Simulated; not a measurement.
# CaBe3F6: one candidate of a structure search, part 2 of 3

Where does this trial cell of CaBe3F6 go when cell and atoms are let free?

DFT PBE, scalar-relativistic, plane waves, PAW. Earlier steps stand in the parts before.

### 3 A loose first relaxation

Changes to input.yaml since step 2:

```diff
@@ -29 +29,6 @@
   eigenvalues: true
+relax:
+  adjacent_minimum: "off"
+  f_tol: 0.04
+  max_steps: 70
+  cell: { stress_tol: 0.4 }
```

Run with:

```console
> dft run input.yaml --threads 1 --pin off --max-ram 2560MiB --backend cpu --events-out ev --progress --plain --runs-dir out
```

Output:

```text
Warning: RAYON_NUM_THREADS=1 ignored (pool sized by the plan → 1); use --threads N
[... 10 set-up lines as earlier in the session ...]
Crystal: 10 atoms, lattice volume = 93.737 Å³
Basis set: ecut = 420 eV, 1865 PW (Γ), exchange–correlation on 72×72×72 points (8 copies of the dense FFT grid, shifted against one another)
Bands: 39, of which v1, the nominal top of the filled ones, is band 29 counted from 1 (28 counted from 0)
[... 2 set-up lines as earlier in the session ...]
k-points: 13 of 64 (time reversal used)
[... 10 set-up lines as earlier in the session ...]
SCF iter   1: F=—  HF=-6938.440129 eV  |F-HF|=—  |Δ(HF+E_count)|=         —  Δρ=1.88e-2  dr2=6.67e-1  ethr=1.77e-3  ⟨swp⟩=12.1  Hψ=3146  notcnv=0
preconditioner: auto → Resta (q_TF=auto, 2.519 Å⁻¹)  ε∞=3.7  [insulator: Δε(μ)=1.402 eV  Ē_g=15.521 eV  σ=0.100 eV  W_gap=1.00  n_scr=18 (ndim 8)  ℏωp=25.4 eV  f_vac=0.073  D(μ)=0.00/eV (n_scr^D=0)  ε∞_Penn≈3.7]
SCF iter   2: F=—  HF=-6938.273566 eV  |F-HF|=—  |Δ(HF+E_count)|=   1.67e-1  Δρ=1.01e-2  dr2=2.46e-1  ethr=1.15e-3  ⟨swp⟩=2.0  Hψ=714  notcnv=0  defer=27
SCF iter   3: F=—  HF=-6938.200286 eV  |F-HF|=—  |Δ(HF+E_count)|=   7.33e-2  Δρ=5.71e-3  dr2=3.64e-2  ethr=4.24e-4  ⟨swp⟩=2.0  Hψ=596  notcnv=0  defer=27
SCF iter   4: F=—  HF=-6938.188797 eV  |F-HF|=—  |Δ(HF+E_count)|=   1.15e-2  Δρ=8.75e-4  dr2=4.71e-4  ethr=6.28e-5  ⟨swp⟩=2.2  Hψ=899  notcnv=0  defer=28
SCF iter   5: F=—  HF=-6938.188921 eV  |F-HF|=—  |Δ(HF+E_count)|=   1.24e-4  Δρ=2.38e-4  dr2=4.84e-5  ethr=8.12e-7  ⟨swp⟩=2.0  Hψ=755  notcnv=0  defer=28
SCF iter   6: F=—  HF=-6938.188866 eV  |F-HF|=—  |Δ(HF+E_count)|=   5.53e-5  Δρ=5.58e-5  dr2=3.42e-6  ethr=8.34e-8  ⟨swp⟩=2.0  Hψ=759  notcnv=0  defer=28
SCF iter   7: F=—  HF=-6938.188868 eV  |F-HF|=—  |Δ(HF+E_count)|=   2.22e-6  Δρ=1.12e-5  dr2=1.55e-7  ethr=5.89e-9  ⟨swp⟩=2.5  Hψ=731  notcnv=0  defer=28
SCF iter   8: F=-6938.188868 eV  HF=-6938.188868 eV  |F-HF|=2.32e-9  |Δ(HF+E_count)|=   2.93e-8  Δρ=2.11e-6  dr2=5.27e-9  ethr=1.72e-10  ⟨swp⟩=10.8  Hψ=2063  notcnv=0
SCF 1 converged in 8 iterations: F = -6938.188868 eV  dr2 = 5.27e-9
relax step   1: F+E_penalty+E_count = -6938.18886824 eV  Δ(F+E_penalty+E_count) = +0.000e0 eV  max|allowed force component| = 1.188e1 eV/Å  Δτ_max = 0.0000 Å  P = +96.257 GPa  Ω = 93.737 Å³  (8 SCF iters, dr2 threshold 1.00e-7 eV, accepted)
Crystal: 10 atoms, lattice volume = 106.494 Å³
Basis set: ecut = 420 eV, 2093 PW (Γ), exchange–correlation on 72×72×72 points (8 copies of the dense FFT grid, shifted against one another)
Initial density: handed on by an earlier stage of this run
Initial wavefunctions: those handed on with the density
iter 1 solved again at ethr=1.44e-3 eV; its pass at ethr=3.10e-3 eV (dr2=8.36e-1 eV) is discarded
SCF iter   1: F=—  HF=-6946.536013 eV  |F-HF|=—  |Δ(HF+E_count)|=         —  Δρ=3.36e-2  dr2=8.36e-1  ethr=1.44e-3  ⟨swp⟩=1.0  Hψ=2698  notcnv=0
preconditioner: auto → Resta (q_TF=auto, 2.466 Å⁻¹)  ε∞=3.5  [insulator: Δε(μ)=1.238 eV  Ē_g=14.969 eV  σ=0.100 eV  W_gap=1.00  n_scr=18 (ndim 8)  ℏωp=23.9 eV  f_vac=0.079  D(μ)=0.00/eV (n_scr^D=0)  ε∞_Penn≈3.5]
SCF iter   2: F=—  HF=-6946.249207 eV  |F-HF|=—  |Δ(HF+E_count)|=   2.87e-1  Δρ=1.16e-2  dr2=1.64e-1  ethr=1.44e-3  ⟨swp⟩=2.1  Hψ=885  notcnv=0
SCF iter   3: F=—  HF=-6946.191228 eV  |F-HF|=—  |Δ(HF+E_count)|=   5.80e-2  Δρ=3.87e-3  dr2=2.06e-2  ethr=2.82e-4  ⟨swp⟩=3.0  Hψ=1015  notcnv=0  defer=28
SCF iter   4: F=—  HF=-6946.187003 eV  |F-HF|=—  |Δ(HF+E_count)|=   4.22e-3  Δρ=1.18e-3  dr2=1.73e-3  ethr=3.55e-5  ⟨swp⟩=2.0  Hψ=726  notcnv=0  defer=28
SCF iter   5: F=—  HF=-6946.187716 eV  |F-HF|=—  |Δ(HF+E_count)|=   7.13e-4  Δρ=2.46e-4  dr2=9.22e-5  ethr=2.99e-6  ⟨swp⟩=2.2  Hψ=690  notcnv=0  defer=28
SCF iter   6: F=—  HF=-6946.187874 eV  |F-HF|=—  |Δ(HF+E_count)|=   1.58e-4  Δρ=6.11e-5  dr2=4.23e-6  ethr=1.59e-7  ⟨swp⟩=2.1  Hψ=706  notcnv=0  defer=28
SCF iter   7: F=-6946.187882 eV  HF=-6946.187882 eV  |F-HF|=2.33e-7  |Δ(HF+E_count)|=   7.08e-6  Δρ=1.48e-5  dr2=1.97e-7  ethr=1.72e-9  ⟨swp⟩=11.7  Hψ=2332  notcnv=0
SCF 2 converged in 7 iterations: F = -6946.187882 eV  dr2 = 1.97e-7
relax step   2: F+E_penalty+E_count = -6946.18788180 eV  Δ(F+E_penalty+E_count) = -7.999e0 eV  max|allowed force component| = 6.577e0 eV/Å  Δτ_max = 0.0437 Å  P = +46.755 GPa  Ω = 106.494 Å³  energy of the carried Pulay correction = -4.696e-2 eV  (7 SCF iters, dr2 threshold 1.00e-6 eV, accepted)
Crystal: 10 atoms, lattice volume = 119.363 Å³
Basis set: ecut = 420 eV, 2303 PW (Γ), exchange–correlation on 72×72×72 points (8 copies of the dense FFT grid, shifted against one another)
iter 1 solved again at ethr=9.43e-4 eV; its pass at ethr=3.10e-3 eV (dr2=5.47e-1 eV) is discarded
SCF iter   1: F=—  HF=-6950.420670 eV  |F-HF|=—  |Δ(HF+E_count)|=         —  Δρ=2.46e-2  dr2=5.48e-1  ethr=9.43e-4  ⟨swp⟩=1.0  Hψ=2688  notcnv=0
preconditioner: auto → Resta (q_TF=auto, 2.419 Å⁻¹)  ε∞=3.5  [insulator: Δε(μ)=1.267 eV  Ē_g=14.202 eV  σ=0.100 eV  W_gap=1.00  n_scr=18 (ndim 8)  ℏωp=22.5 eV  f_vac=0.091  D(μ)=0.00/eV (n_scr^D=0)  ε∞_Penn≈3.5]
SCF iter   2: F=—  HF=-6950.243857 eV  |F-HF|=—  |Δ(HF+E_count)|=   1.77e-1  Δρ=8.51e-3  dr2=1.21e-1  ethr=9.43e-4  ⟨swp⟩=2.1  Hψ=885  notcnv=0
SCF iter   3: F=—  HF=-6950.203955 eV  |F-HF|=—  |Δ(HF+E_count)|=   3.99e-2  Δρ=3.46e-3  dr2=1.68e-2  ethr=2.09e-4  ⟨swp⟩=3.0  Hψ=998  notcnv=0  defer=28
SCF iter   4: F=—  HF=-6950.200162 eV  |F-HF|=—  |Δ(HF+E_count)|=   3.79e-3  Δρ=9.23e-4  dr2=1.22e-3  ethr=2.89e-5  ⟨swp⟩=2.0  Hψ=726  notcnv=0  defer=28
SCF iter   5: F=—  HF=-6950.200560 eV  |F-HF|=—  |Δ(HF+E_count)|=   3.99e-4  Δρ=1.99e-4  dr2=6.93e-5  ethr=2.10e-6  ⟨swp⟩=2.7  Hψ=704  notcnv=0  defer=28
SCF iter   6: F=—  HF=-6950.200624 eV  |F-HF|=—  |Δ(HF+E_count)|=   6.40e-5  Δρ=4.77e-5  dr2=2.84e-6  ethr=1.19e-7  ⟨swp⟩=2.0  Hψ=685  notcnv=0  defer=28
SCF iter   7: F=-6950.200630 eV  HF=-6950.200630 eV  |F-HF|=2.85e-7  |Δ(HF+E_count)|=   5.46e-6  Δρ=1.31e-5  dr2=1.70e-7  ethr=1.72e-9  ⟨swp⟩=11.4  Hψ=2364  notcnv=0
SCF 3 converged in 7 iterations: F = -6950.200630 eV  dr2 = 1.70e-7
relax step   3: F+E_penalty+E_count = -6950.20063009 eV  Δ(F+E_penalty+E_count) = -4.013e0 eV  max|allowed force component| = 2.991e0 eV/Å  Δτ_max = 0.0975 Å  P = +14.861 GPa  Ω = 119.363 Å³  energy of the carried Pulay correction = -8.868e-2 eV  (7 SCF iters, dr2 threshold 1.00e-6 eV, accepted)
[... from here on, the SCF cycles and remarks between the steps are left out ...]
relax step   4: F+E_penalty+E_count = -6951.29715925 eV  Δ(F+E_penalty+E_count) = -1.097e0 eV  max|allowed force component| = 6.286e-1 eV/Å  Δτ_max = 0.2000 Å  P = -0.145 GPa  Ω = 124.619 Å³  energy of the carried Pulay correction = -1.043e-1 eV  (7 SCF iters, dr2 threshold 1.00e-6 eV, accepted)
relax step   5: F+E_penalty+E_count = -6951.46006991 eV  Δ(F+E_penalty+E_count) = -1.629e-1 eV  max|allowed force component| = 2.854e-1 eV/Å  Δτ_max = 0.0880 Å  P = +1.615 GPa  Ω = 122.655 Å³  energy of the carried Pulay correction = -9.856e-2 eV  (7 SCF iters, dr2 threshold 1.00e-6 eV, accepted)
relax step   6: F+E_penalty+E_count = -6951.49093313 eV  Δ(F+E_penalty+E_count) = -3.086e-2 eV  max|allowed force component| = 8.701e-2 eV/Å  Δτ_max = 0.0495 Å  P = +0.876 GPa  Ω = 122.799 Å³  energy of the carried Pulay correction = -9.899e-2 eV  (6 SCF iters, dr2 threshold 1.00e-6 eV, accepted)
relax step   7: F+E_penalty+E_count = -6951.49302437 eV  Δ(F+E_penalty+E_count) = -2.091e-3 eV  max|allowed force component| = 2.967e-2 eV/Å  Δτ_max = 0.0132 Å  P = -0.382 GPa  Ω = 123.962 Å³  energy of the carried Pulay correction = -1.024e-1 eV  (5 SCF iters, dr2 threshold 1.00e-6 eV, accepted)
relax step   8: F+E_penalty+E_count = -6951.49503085 eV  Δ(F+E_penalty+E_count) = -2.006e-3 eV  max|allowed force component| = 4.163e-3 eV/Å  Δτ_max = 0.0057 Å  P = -0.027 GPa  Ω = 123.586 Å³  energy of the carried Pulay correction = -1.013e-1 eV  (5 SCF iters, dr2 threshold 6.31e-7 eV, accepted)
relax step   9: F+E_penalty+E_count = -6952.18129123 eV  Δ(F+E_penalty+E_count) = -6.863e-1 eV  max|allowed force component| = 1.517e-2 eV/Å  Δτ_max = 0.0000 Å  P = +7.767 GPa  Ω = 123.586 Å³  stress off target by 8.44e0 GPa  SCF on the basis re-selected at this cell (its energy is not comparable with the rows above)  (6 SCF iters)
relax step  10: F+E_penalty+E_count = -6952.46556620 eV  Δ(F+E_penalty+E_count) = -2.843e-1 eV  max|allowed force component| = 3.058e-2 eV/Å  Δτ_max = 0.0986 Å  P = +3.298 GPa  Ω = 131.486 Å³  energy of the carried Pulay correction = -3.523e-2 eV  (7 SCF iters, dr2 threshold 1.00e-6 eV, accepted)
relax step  11: F+E_penalty+E_count = -6952.56924180 eV  Δ(F+E_penalty+E_count) = -1.037e-1 eV  max|allowed force component| = 1.444e-1 eV/Å  Δτ_max = 0.0857 Å  P = -0.789 GPa  Ω = 138.326 Å³  energy of the carried Pulay correction = -8.310e-2 eV  (7 SCF iters, dr2 threshold 1.00e-6 eV, accepted)
relax step  12: F+E_penalty+E_count = -6952.58598542 eV  Δ(F+E_penalty+E_count) = -1.674e-2 eV  max|allowed force component| = 7.786e-2 eV/Å  Δτ_max = 0.0475 Å  P = -0.938 GPa  Ω = 138.206 Å³  energy of the carried Pulay correction = -8.212e-2 eV  (6 SCF iters, dr2 threshold 1.00e-6 eV, accepted)
relax step  13: F+E_penalty+E_count = -6952.60608747 eV  Δ(F+E_penalty+E_count) = -2.010e-2 eV  max|allowed force component| = 5.276e-2 eV/Å  Δτ_max = 0.0334 Å  P = -0.284 GPa  Ω = 136.765 Å³  energy of the carried Pulay correction = -7.113e-2 eV  (6 SCF iters, dr2 threshold 1.00e-6 eV, accepted)
relax step  14: F+E_penalty+E_count = -6952.60966983 eV  Δ(F+E_penalty+E_count) = -3.582e-3 eV  max|allowed force component| = 1.773e-2 eV/Å  Δτ_max = 0.0085 Å  P = -0.199 GPa  Ω = 136.461 Å³  energy of the carried Pulay correction = -6.877e-2 eV  (6 SCF iters, dr2 threshold 1.74e-7 eV, accepted)
relax step  15: F+E_penalty+E_count = -6952.81880813 eV  Δ(F+E_penalty+E_count) = -2.091e-1 eV  max|allowed force component| = 1.746e-2 eV/Å  Δτ_max = 0.0000 Å  P = +1.368 GPa  Ω = 136.461 Å³  stress off target by 2.26e0 GPa  SCF on the basis re-selected at this cell (its energy is not comparable with the rows above)  (6 SCF iters)
relax step  16: F+E_penalty+E_count = -6952.89775732 eV  Δ(F+E_penalty+E_count) = -7.895e-2 eV  max|allowed force component| = 8.549e-2 eV/Å  Δτ_max = 0.0660 Å  P = +0.660 GPa  Ω = 136.022 Å³  energy of the carried Pulay correction = +1.982e-3 eV  (6 SCF iters, dr2 threshold 1.00e-6 eV, accepted)
relax step  17: F+E_penalty+E_count = -6952.91089887 eV  Δ(F+E_penalty+E_count) = -1.314e-2 eV  max|allowed force component| = 5.403e-2 eV/Å  Δτ_max = 0.1308 Å  P = -0.219 GPa  Ω = 136.552 Å³  energy of the carried Pulay correction = +6.746e-4 eV  (6 SCF iters, dr2 threshold 1.00e-6 eV, accepted)
relax step  18: F+E_penalty+E_count = -6952.90584540 eV  Δ(F+E_penalty+E_count) = +5.053e-3 eV  max|allowed force component| = 5.968e-2 eV/Å  Δτ_max = 0.0430 Å  P = +0.095 GPa  Ω = 137.157 Å³  energy of the carried Pulay correction = -1.339e-3 eV  (6 SCF iters, dr2 threshold 1.82e-7 eV, rejected (line search))
relax step  19: F+E_penalty+E_count = -6952.91300938 eV  Δ(F+E_penalty+E_count) = -2.111e-3 eV  max|allowed force component| = 2.628e-3 eV/Å  Δτ_max = 0.0091 Å  P = +0.012 GPa  Ω = 136.504 Å³  energy of the carried Pulay correction = +7.863e-4 eV  (7 SCF iters, accepted)
relax step  20: F+E_penalty+E_count = -6952.93778378 eV  Δ(F+E_penalty+E_count) = -2.477e-2 eV  max|allowed force component| = 2.478e-3 eV/Å  Δτ_max = 0.0000 Å  P = +0.318 GPa  Ω = 136.504 Å³  stress off target by 5.89e-1 GPa  SCF on the basis re-selected at this cell (its energy is not comparable with the rows above)  (5 SCF iters)
relax step  21: F+E_penalty+E_count = -6952.94347435 eV  Δ(F+E_penalty+E_count) = -5.691e-3 eV  max|allowed force component| = 1.275e-2 eV/Å  Δτ_max = 0.0324 Å  P = +0.069 GPa  Ω = 136.456 Å³  energy of the carried Pulay correction = +3.657e-4 eV  (6 SCF iters, dr2 threshold 8.66e-7 eV, accepted)
iter 1 solved again at ethr=7.97e-7 eV; its pass at ethr=3.10e-3 eV (dr2=4.62e-4 eV) is discarded
SCF iter   1: F=—  HF=-6952.943439 eV  |F-HF|=—  |Δ(HF+E_count)|=         —  Δρ=1.04e-4  dr2=1.85e-6  ethr=7.97e-7  ⟨swp⟩=2.7  Hψ=3689  notcnv=0
preconditioner: auto → Kerker (q_TF=auto, 2.366 Å⁻¹)  [metal: Δε(μ)=0.088 eV  Ē_g=11.513 eV  σ=0.100 eV  W_gap=0.44  n_scr=36 (ndim 8)  ℏωp=19.6 eV  f_vac=0.065  D(μ)=0.58/eV (n_scr^D=0)]
SCF iter   2: F=—  HF=-6952.943632 eV  |F-HF|=—  |Δ(HF+E_count)|=   1.93e-4  Δρ=5.41e-5  dr2=5.74e-7  ethr=3.18e-9  ⟨swp⟩=2.0  Hψ=885  notcnv=0
SCF iter   3: F=—  HF=-6952.943644 eV  |F-HF|=—  |Δ(HF+E_count)|=   1.17e-5  Δρ=4.46e-6  dr2=3.71e-8  ethr=9.90e-10  ⟨swp⟩=2.0  Hψ=754  notcnv=0
SCF iter   4: F=—  HF=-6952.943644 eV  |F-HF|=—  |Δ(HF+E_count)|=   1.04e-8  Δρ=2.48e-6  dr2=1.57e-8  ethr=1.10e-11  ⟨swp⟩=6.0  Hψ=1987  notcnv=0
SCF iter   5: F=-6952.943644 eV  HF=-6952.943644 eV  |F-HF|=4.91e-10  |Δ(HF+E_count)|=   1.52e-9  Δρ=1.29e-6  dr2=1.38e-9  ethr=1.10e-11  ⟨swp⟩=2.2  Hψ=1695  notcnv=0
SCF 22 converged in 5 iterations: F = -6952.943644 eV  dr2 = 1.38e-9
relax step  22: F+E_penalty+E_count = -6952.94364368 eV  Δ(F+E_penalty+E_count) = -1.693e-4 eV  max|allowed force component| = 1.229e-2 eV/Å  Δτ_max = 0.0000 Å  P = +0.076 GPa  Ω = 136.456 Å³  stress off target by 1.98e-1 GPa  SCF on the basis re-selected at this cell (its energy is not comparable with the rows above)  (5 SCF iters)
basis re-selected at this cell: Δ(F+E_penalty+E_count) = -1.693e-4 eV, ΔP = +0.007 GPa vs the last step (what re-selecting the basis moved, of the pressure what is left beyond the Pulay correction that the steps carried, after the strain that the cell walked since its last selection, with what the two solves' SCF thresholds leave and, on support functions, any second-order correction that the steps lacked; it is no measure of the basis error at this ecutwfc). This SCF's stress stands 1.98e-1 GPa from its target on what of the cell is left free (relax.cell.stress_tol is 4.00e-1 GPa) and its largest allowed force component is 1.23e-2 eV/Å (relax.f_tol is 4.00e-2 eV/Å): within both
SCF converged after 5 iterations
Free energy (F): -6952.943644 eV
Harris-Foulkes:  -6952.943644 eV  (|F-HF|=4.91e-10)
Internal energy: -6952.940733 eV  (E = F + TS)
E sigma→0 (E₀):  -6952.942188 eV
Entropy (-TS):   -0.002911 eV (-0.291 meV/atom)
Fermi energy:    6.420799 eV
--- Per-component energies (eV) ---
  E_band       = -523.130314
  E_kinetic    = 1576.980314
  E_local      = -5476.389544  (includes V_loc(G=0)·N_el)
  E_nonlocal   = 516.040456
  E_hartree    = 2084.806273
  E_xc         = -671.614946
  E_vxc        = -842.597141  (∫ρ·V_xc dr)
  E_paw        = -2241.285472  (= ΣΔE_a)
  E_vpaw       = -466.789731  (= ΣTr[D̂ρ^β])
  E_aug_tail   = 0.012483  (compensation charges beyond the density's cutoff)
  E_ewald      = -2741.490297
  E_smearing   = -0.002911  (= −TS)
  E_closure    = -0.000000  (closes the sum)
  Σ components = -6952.943644   (vs F -6952.943644, Δ=0.00e0)
--- Forces (eV/Å), atoms counted from 1 ---
  atom   1  Ca     0.00000000     0.00000000    -0.01229397
  atom   2  Be    -0.00000000    -0.00294059     0.00039399
  atom   3  Be     0.00254663     0.00147030     0.00039399
  atom   4  Be    -0.00254663     0.00147030     0.00039399
  atom   5  F     -0.00131364     0.00253719     0.00184681
  atom   6  F     -0.00285409    -0.00013095     0.00184681
  atom   7  F      0.00131364     0.00253719     0.00184681
  atom   8  F      0.00285409    -0.00013095     0.00184681
  atom   9  F     -0.00154046    -0.00240624     0.00184681
  atom  10  F      0.00154046    -0.00240624     0.00184681
  max |Σ_I F_I| component: 3.11e-5 eV/Å
--- Stress (GPa, compression-positive) ---
        0.198062       0.000000      -0.000000
        0.000000       0.198062       0.000000
       -0.000000       0.000000      -0.169287
  P = ⅓ Tr σ = 0.0756 GPa (0.756 kbar)
--- Band table (eV; the first three rows and the last of 13) ---
  k-point 0: bands = ["-36.3021", "-22.0281", "-21.4285", "-21.4285", "-21.2239", "-20.8067", "-20.8067", "-17.2266", "-17.2266", "-17.2113", "-5.1930", "-5.1930", "-5.0382", "-4.7275", "-4.7275", "-3.7264", "-2.9263", "-2.9263", "-2.4538", "-2.3751", "-1.9323", "-1.9323", "-1.5664", "-1.4902", "-1.4902", "-1.1556", "-1.1556", "-1.1010", "4.2900", "7.3382", "7.3382", "8.3856", "8.8864", "8.8864", "9.7490", "9.7490", "10.1022", "10.7550", "10.7550"]
  k-point 1: bands = ["-36.3018", "-21.9645", "-21.5597", "-21.4108", "-21.2243", "-20.8279", "-20.7251", "-17.2388", "-17.2203", "-17.2175", "-5.5363", "-5.4175", "-4.8285", "-4.7207", "-4.2085", "-3.7418", "-3.1897", "-2.9109", "-2.5834", "-2.3630", "-1.9127", "-1.7417", "-1.6597", "-1.6183", "-1.4523", "-1.1884", "-1.1672", "-1.0599", "5.0639", "7.0523", "7.4064", "8.8015", "8.8490", "9.0214", "9.6290", "9.7748", "9.8382", "10.6369", "11.0425"]
  k-point 2: bands = ["-36.3015", "-21.8137", "-21.7628", "-21.3925", "-21.2238", "-20.8508", "-20.6585", "-17.2506", "-17.2241", "-17.2140", "-5.7199", "-5.5357", "-4.7599", "-4.6829", "-3.7327", "-3.7021", "-3.4446", "-3.1968", "-2.4593", "-2.1730", "-2.0930", "-1.9148", "-1.6084", "-1.5616", "-1.4701", "-1.2357", "-1.1540", "-1.0298", "6.1397", "6.9249", "7.3976", "8.6679", "8.7285", "9.3542", "9.5542", "9.7513", "9.8811", "10.2960", "10.8040"]
  k-point 12: bands = ["-36.3015", "-21.7472", "-21.7472", "-21.3512", "-21.2434", "-21.2434", "-20.3359", "-17.2477", "-17.2477", "-17.2226", "-6.2539", "-5.1140", "-5.1140", "-4.2692", "-3.2485", "-3.2485", "-3.0624", "-3.0624", "-2.8109", "-2.8109", "-2.6000", "-2.4534", "-1.6274", "-1.6274", "-1.1996", "-1.1996", "-1.0813", "-0.7072", "6.4041", "6.9114", "6.9114", "8.8774", "9.3904", "9.3904", "9.6083", "9.6724", "9.6724", "10.0816", "10.0816"]
--- Relaxed structure (18 steps of the walk, 17 accepted, 4 SCFs on fresh bases) ---
  F+E_penalty+E_count = -6952.94364368 eV   max|allowed force component| = 1.229e-2 eV/Å   (the final SCF, on the basis selected at the relaxed cell)
  cell:  # Å, volume = 136.4562 Å³
    - [5.109213107813641, 2.9498055616211167, 1.5090181286468465]
    - [-5.109213107813641, 2.9498055616211167, 1.5090181286468465]
    - [-3.1184080350292495e-34, -5.899611127808994, 1.5090181197198118]
  atoms:
    - { symbol: Ca, position: [0.6368332120961152, 0.6368332120961152, 0.6368332120961152] }
    - { symbol: Be, position: [0.5232944771922337, 0.5232944771922337, 0.0486464766287093] }
    - { symbol: Be, position: [0.048646476628709245, 0.5232944771922335, 0.5232944771922335] }
    - { symbol: Be, position: [0.5232944771922335, 0.048646476628709245, 0.5232944771922335] }
    - { symbol: F, position: [0.3372509537075909, 0.5654315371409026, 0.796513967596861] }
    - { symbol: F, position: [0.7965139675968607, 0.5654315371409023, 0.3372509537075908] }
    - { symbol: F, position: [0.5654315371409026, 0.3372509537075909, 0.796513967596861] }
    - { symbol: F, position: [0.5654315371409023, 0.7965139675968607, 0.3372509537075908] }
    - { symbol: F, position: [0.7965139675968608, 0.33725095370759095, 0.5654315371409026] }
    - { symbol: F, position: [0.33725095370759095, 0.7965139675968608, 0.5654315371409026] }
```

Run time: 2.4 min. Hardware: 1 thread of Arm Neoverse V1, shared host; peak memory 0.38 GiB.

Relaxation path:

```
step  energy from step 1 (eV/cell)  largest force component (eV/Å)  pressure (GPa)  volume (Å³)
   1                        0.0000                         11.8805           96.26        93.74
   2                       -7.9990                          6.5774           46.75       106.49
   3                      -12.0118                          2.9914           14.86       119.36
   4                      -13.1083                          0.6286           -0.15       124.62
   5                      -13.2712                          0.2854            1.62       122.65
   6                      -13.3021                          0.0870            0.88       122.80
   7                      -13.3042                          0.0297           -0.38       123.96
   8                      -13.3062                          0.0042           -0.03       123.59
   9                      -13.9924                          0.0152            7.77       123.59
  10                      -14.2767                          0.0306            3.30       131.49
  11                      -14.3804                          0.1444           -0.79       138.33
  12                      -14.3971                          0.0779           -0.94       138.21
  13                      -14.4172                          0.0528           -0.28       136.77
  14                      -14.4208                          0.0177           -0.20       136.46
  15                      -14.6299                          0.0175            1.37       136.46
  16                      -14.7089                          0.0855            0.66       136.02
  17                      -14.7220                          0.0540           -0.22       136.55
  18                      -14.7170                          0.0597            0.10       137.16
  19                      -14.7241                          0.0026            0.01       136.50
  20                      -14.7489                          0.0025            0.32       136.50
  21                      -14.7546                          0.0128            0.07       136.46
  22                      -14.7548                          0.0123            0.08       136.46
```

Step 1 is the start. Steps 9, 15, 20, 22 each repeat the geometry before them on a plane-wave basis chosen anew, so the energy can jump there without any move. Step 18 was tried and not accepted.

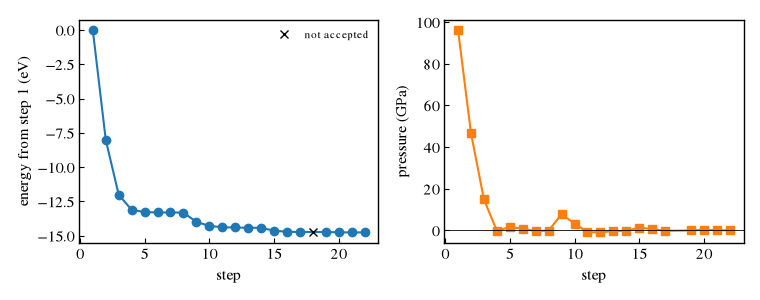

Energy and pressure along the relaxation.

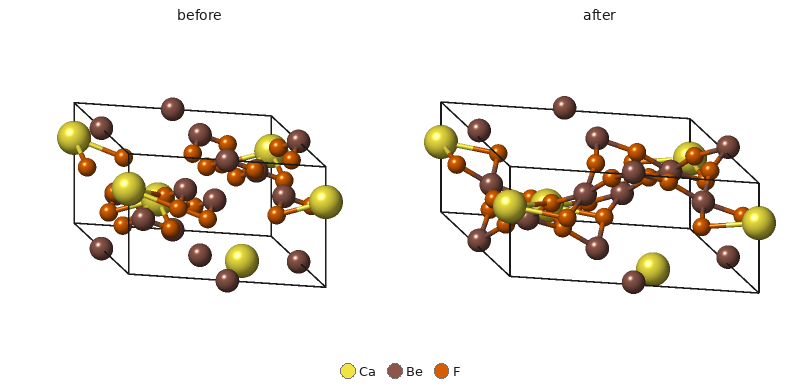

The structure before (left) and after (right) the relaxation, drawn at the same scale.

Lengths and angles in the start's conventional setting:

|  | before | after | change |
| --- | --- | --- | --- |
| a (Å) | 8.094 | 10.218 | +26.2 % |
| b (Å) | 8.094 | 10.218 | +26.2 % |
| c (Å) | 4.957 | 4.527 | -8.7 % |
| volume (Å³/atom) | 9.37 | 13.65 | +45.6 % |
| shortest distance (Å) | 1.235 | 1.680 | +36.0 % |
| space group (0.01 Å) | R3m | R3m | same |

Forces and stress were held to the start's 6 operations: a distortion of lower symmetry was not tested.

[end of part 2 of 3]
